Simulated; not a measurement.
# Rb$_{2}$LuCuCl$_{6}$: what the fields show

The calculation's input:

```
crystal:
  lattice:
    - [7.298417, 0.0, 0.0]
    - [3.6492085000000007, 6.320614529412211, 0.0]
    - [3.6492085000000007, 2.1068715098040705, 5.95913252668479]
  atoms:
    - { symbol: Rb, position: [0.7499999999999999, 0.7500000000000001, 0.75] }
    - { symbol: Rb, position: [0.25000000000000006, 0.25, 0.25] }
    - { symbol: Lu, position: [0.0, 0.0, 0.0] }
    - { symbol: Cu, position: [0.5000000000000001, 0.5, 0.5] }
    - { symbol: Cl, position: [0.7494350000000002, 0.250565, 0.250565] }
    - { symbol: Cl, position: [0.250565, 0.250565, 0.7494349999999999] }
    - { symbol: Cl, position: [0.250565, 0.7494350000000001, 0.7494349999999999] }
    - { symbol: Cl, position: [0.250565, 0.749435, 0.250565] }
    - { symbol: Cl, position: [0.749435, 0.250565, 0.7494349999999999] }
    - { symbol: Cl, position: [0.7494350000000002, 0.749435, 0.250565] }
kpoints:
  mp_grid:
    grid: [3, 3, 3]
hamiltonian:
  xc: pbesol
  pseudopotentials:
    kind: paw
scf:
  occupations:
    method: fixed
output:
  write_density: true
  volumetric_format: npy
  elf: true
  cutoff_correction: 756.0
```

Run with:

```sh
python scf_rb2lucucl6.py
```

Below, planes, directions and counts refer to the conventional cell (a = 10.32 Å, b = 10.32 Å, c = 10.32 Å, α = 90.00°, β = 90.00°, γ = 90.00°).

Space group Fm-3m; a structure from a database of computed crystals, not necessarily the ambient phase; computed without spin polarisation.

The calculation used DFT PBEsol, plane waves, PAW.

Core electrons are frozen (PAW), and the valence fields are smoothed inside the atomic spheres.

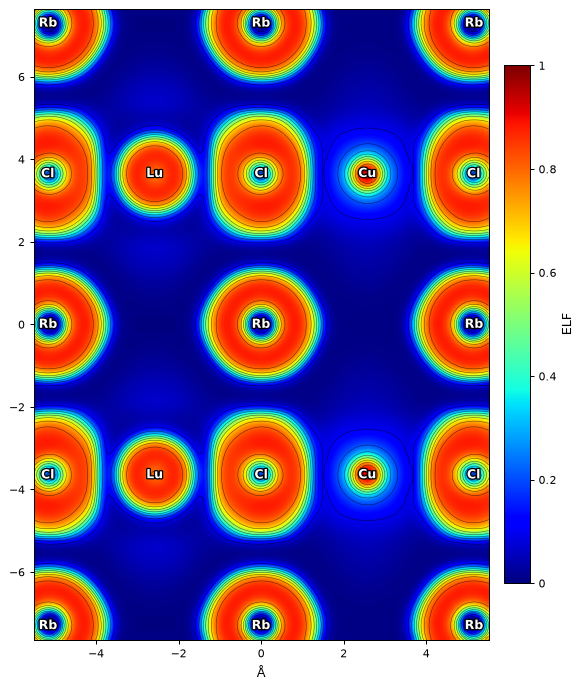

Figure 1. Electron localisation function on the (110) plane of the conventional cell.

> Interpret the plot.

- Atoms in the plane: Rb, Lu, Cu and Cl.
- Cu–Cl (2.57 Å): the ELF peaks at about 0.85 in the valence shell of Cl, 0.7 Å from its nucleus, and drops to about 0.10 between the two atoms: no shared electron pair shows on this line.
- Lu–Cl (2.59 Å): the ELF peaks at about 0.85 in the valence shell of Cl, 0.8 Å from its nucleus, and is about 0.25 at the midpoint (no shared electron pair shows on this line).
- Rb–Cl (3.65 Å): the ELF is about 0 at the midpoint; a largely ionic contact.
- The features right at Rb, Lu and Cu lie inside the PAW spheres, where the map follows smoothed inner orbitals and isn't to be read closely.

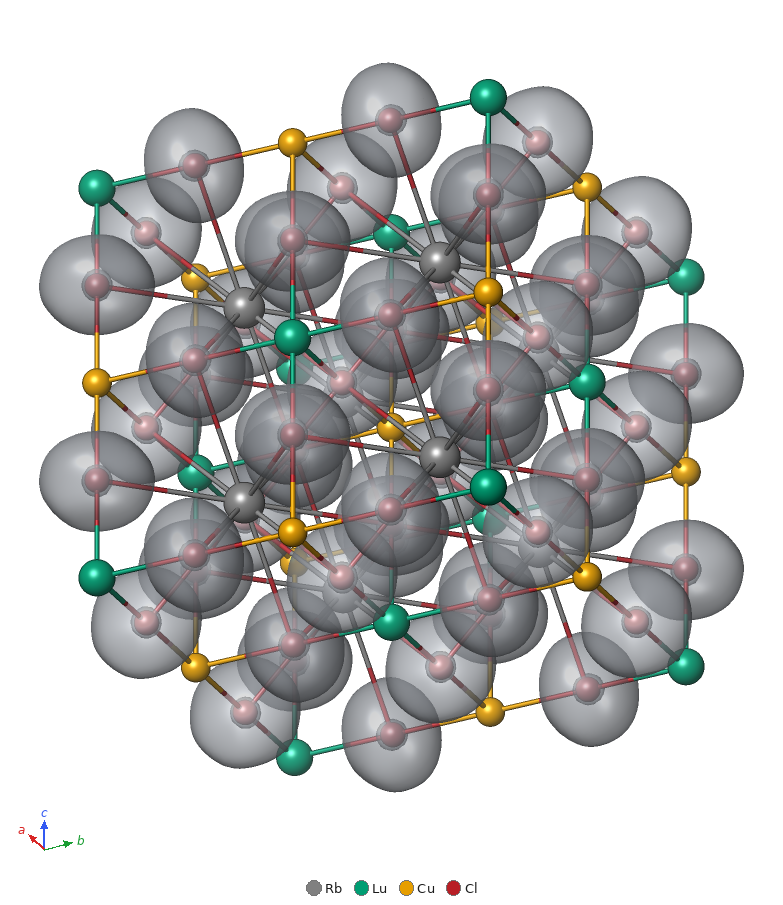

Figure 2. Isosurface of the electron localisation function at 0.65 (grey), seen at an oblique angle. Only the valence region is drawn (cores and ρ < 0.01 e/Å³ removed). Sticks mark near contacts.

> Where are the electrons localised?

The ELF exceeds this value in 24 regions wrapped around Cl (the valence shell of each), counted in one cell of 40 atoms. Regions shared between cells count once.

> Does the calculation give a band gap?

It is gapped, with a Kohn–Sham gap of 2.2 eV on the k-point mesh, an upper bound to the gap of this method.

Run time: the run behind this (10 atoms in its input) took 5.8 s of wall time on one thread of Arm Neoverse V2. The host was shared, so the time is rough. The program was a development build.
